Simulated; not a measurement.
## Molecular dynamics of Lu$_{2}$Al$_{3}$Fe (part 1 of 7)

Lu$_{2}$Al$_{3}$Fe (disordered cell, 18 atoms in the cell), computed with DFT PBEsol, scalar-relativistic, plane waves, PAW, spin-polarised.

The structure derives from a Materials Project entry. It belongs to a series of runs on one base structure; here: quench, thermostat set-point from 2040 to 300 K. Figures and captions count atoms from 1; the log counts them from 0 in places.

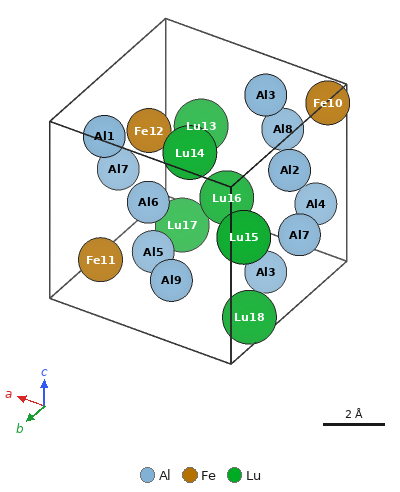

*The starting structure (spheres-only view of the cell of the calculation, seen at an oblique angle; atoms are numbered from 1 in the order of the input). An atom can appear more than once, as a periodic image.*

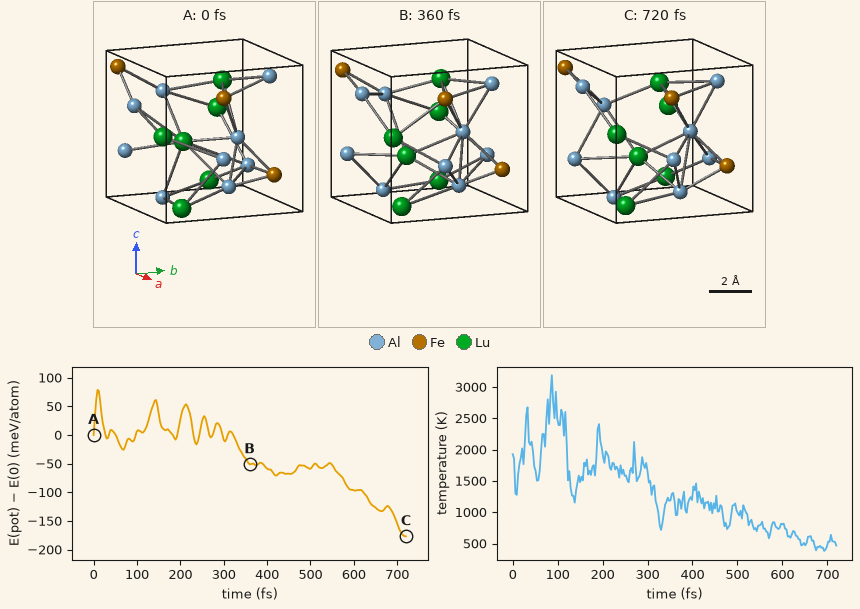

*Frames of the molecular dynamics (ball-and-stick, simulation cell, seen slightly off an axis) above the curves, on which the letters mark them.*

The trajectory kept here has 241 frames over 720 fs. The temperature starts at 1927 K, ranges from 382 to 3187 K and averages 840 K over the second half. The potential energy ends 176.8 meV/atom below its first value. With the common drift removed, the root-mean-square displacement is 0.65 Å, and Al3 has moved furthest (1.23 Å).

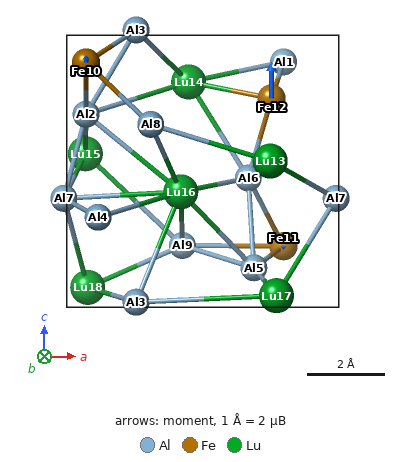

*Magnetic moments of the sites as blue arrows (ball-and-stick view of the cell of the calculation, along the b axis; atoms are numbered from 1 in the order of the input); small moments hardly show. The run is collinear, so the axis drawn is arbitrary.*

Site moments: Fe12 (1.94 μB); Fe10 (0.39 μB); Fe11 (−0.18 μB); Lu14 (−0.06 μB). They are counted near the atoms and needn't add up to the moment of the cell.

The input that produced these results follows, with the program's output.

## Input
```yaml
crystal:
  lattice:
    - [7.1435488835, 0.0, 0.0]
    - [0.0, 7.1435488835, 0.0]
    - [0.0, 0.0, 7.1435488835]
  atoms:
    - { symbol: Al, position: [0.7966934854, 0.8477330524, 0.9020317184] }
    - { symbol: Al, position: [0.0711658497, 0.3828450887, 0.7095664846] }
    - { symbol: Al, position: [0.2549980568, 0.3011514386, 0.0192018675] }
    - { symbol: Al, position: [0.1155274737, 0.086879494, 0.3310790946] }
    - { symbol: Al, position: [0.6875997332, 0.5959040453, 0.1455067112] }
    - { symbol: Al, position: [0.6671843631, 0.6701331894, 0.4751885073] }
    - { symbol: Al, position: [0.9897745152, 0.4251650945, 0.400572729] }
    - { symbol: Al, position: [0.3087947564, 0.0701757271, 0.6722418312] }
    - { symbol: Al, position: [0.4252988678, 0.8495538704, 0.2275266063] }
    - { symbol: Fe, position: [0.0711405649, 0.0534290749, 0.8993577295], spin: 2.02 }
    - { symbol: Fe, position: [0.7963770533, 0.8808763199, 0.225010894], spin: 2.02 }
    - { symbol: Fe, position: [0.7525503621, 0.530777948, 0.7675679723], spin: 2.02 }
    - { symbol: Lu, position: [0.747647637, 0.0881645075, 0.5376404111] }
    - { symbol: Lu, position: [0.4479527564, 0.6544975224, 0.8283010896] }
    - { symbol: Lu, position: [0.0686816315, 0.7822803047, 0.5643076711] }
    - { symbol: Lu, position: [0.4192197582, 0.3806494021, 0.4246024836] }
    - { symbol: Lu, position: [0.7707665597, 0.2151731064, 0.0432088595] }
    - { symbol: Lu, position: [0.0772801535, 0.7198606387, 0.0734354619] }
basis:
  ecutwfc: 420
kpoints:
  mp_grid: { grid: [1, 1, 1] }
hamiltonian:
  xc: pbesol
scf:
  occupations: { method: gaussian, width: 0.1 }
  lower_state_search: "off"
  convergence: { dr2_threshold: 1.0e-06 }
output:
  forces: true
  stress: true
  eigenvalues: true
  populations: true
magnetization:
  spin_polarized: true
md:
  timestep: 3.0
  n_steps: 240
  ensemble: nvt_langevin
  friction: 0.04
  temperature: 2040
  initial_velocities: maxwell_boltzmann
  seed: 721535
  temperature_schedule: [{ n_steps: 240, end_temperature: 300 }]
```

Command:
```bash
dft run input.yaml --threads 8 --pin off --max-ram 14336MiB --backend cpu --events-out ev --progress --plain --runs-dir out
```

## Output
```
Warning: md: disabling space-group detection — thermal motion breaks the input geometry's symmetry, so no spatial operation reduces the k-mesh or symmetrises the density; time reversal is kept, so that k and −k are solved as one point where they differ and the mesh holds both, and exact exchange and, on two spinor components, a DFT+U term hold to it where the run has them: on two components no moment then forms, and a state that bears one, which a typed moment (crystal.atoms[].spin; refused beside efield: under a hybrid functional) reaches, can lie lower, under hf by electronvolts; crystal.symmetry.detect: false (a key that needs symmetry detection or time reversal refuses this as the deck is read) with time_reversal: false beside it drops time reversal too
Warning: scf.convergence.dr2_threshold = 1e-6 eV is looser than this run's default, which is 1e-7 eV or tighter. The error in the forces grows as the threshold's square root, so leave the key out unless less accurate forces are enough
Warning: output.stress: scf.convergence.dr2_threshold = 1e-6 eV is looser than the 1.8e-9 eV advised for a printed stress (1e-10 eV for each atom of the cell: 18). What an SCF threshold leaves in a stress goes as its square root, and in the free energy as the threshold itself, and one threshold admits the most on a small cell: of the crystals measured, under no hybrid functional and no lock of the moments, on runs that ended without the residual-converged pass, on stresses that held no estimate of that error, the worst erred by over 100 MPa in a component at 1e-7 eV an atom and by under 5 at 1e-10. Set scf.convergence.dr2_threshold to 1.8e-9 eV or tighter. The threshold is an SCF's pass mark: one that does not reach it within its budget of iterations ends unconverged, or closes short of it on a stop that the run arms, and scf.convergence.dr2_threshold's page says what that costs each kind of run
Lu: projections on atomic orbitals take those of the free atom [Kr 4d10] 4f14 5s2 5p6 5d1 6s2, of charge +0.00 (hamiltonian.pseudopotentials.projection_atoms); the dataset's partial waves leave at most 5.1e-5 of an orbital's norm unspanned inside its sphere
Engine: dft, aarch64-unknown-linux-gnu
Pseudopotentials: kind: paw
Pseudopotential: Al, paw, valence charge 3, recommended cutoff 420 eV (normal), Al.paw
Pseudopotential: Fe, paw, valence charge 16, recommended cutoff 420 eV (normal), Fe.paw
Pseudopotential: Lu, paw, valence charge 25, recommended cutoff 420 eV (normal), Lu.paw
Functional definition: PBEsol
  exchange = pbesol_x
  correlation = pbesol_c
Crystal: 18 atoms, lattice volume = 364.537 Å³
Basis set: ecut = 420 eV, 7123 PW (Γ), exchange–correlation on 96×96×96 points (8 copies of the dense FFT grid, shifted against one another)
Bands: 139, of which v1, the nominal top of the filled ones, is band 113 counted from 1 (112 counted from 0)
Symmetry: 1 space group operations
k-points: 1
Non-local potential: Al, projectors of the file, l = 0: 2, l = 1: 2, l = 2: 1
Non-local potential: Fe, projectors of the file, l = 0: 3, l = 1: 2, l = 2: 3, l = 3: 1
Non-local potential: Lu, projectors of the file, l = 0: 3, l = 1: 2, l = 2: 2, l = 3: 3
PAW form: soft (Blöchl's): semilocal exchange-correlation on the pseudo side does not see the compensation charge
PAW frozen core: Al, regenerated for the run's functional, and the local potential with it (the file was generated under x = pbe(κ = 0.804, μ = 0.2195149727645171), c = pbe(β = 0.06672455060314922))
PAW frozen core: Fe, regenerated for the run's functional, and the local potential with it (the file was generated under x = pbe(κ = 0.804, μ = 0.2195149727645171), c = pbe(β = 0.06672455060314922))
PAW frozen core: Lu, regenerated for the run's functional, and the local potential with it (the file was generated under x = pbe(κ = 0.804, μ = 0.2195149727645171), c = pbe(β = 0.06672455060314922))
PAW one-centre angular grid: Al, 110 points (default); XC on 64 Gauss nodes
PAW one-centre angular grid: Fe, 590 points (default); XC on 64 Gauss nodes
PAW one-centre angular grid: Lu, 590 points (default); XC on 64 Gauss nodes
Initial density: superposition of atomic densities (chi_scale 0.1, normalization cell)
Starting moments: Σ|m| = 6.06 μB on 3 of 18 sites
Initial wavefunctions: pseudopotential atomic-orbital guess
Functional: x = pbesol(κ = 0.804, μ = 0.12345679012345678), c = pbesol(β = 0.046)
```

Run time: the PBEsol dynamics run behind this (18 atoms in its input) took 15 min of wall time on 8 threads of Arm Neoverse V1, with a peak memory of 0.79 GiB. The host was shared with other jobs. The program was a development build.
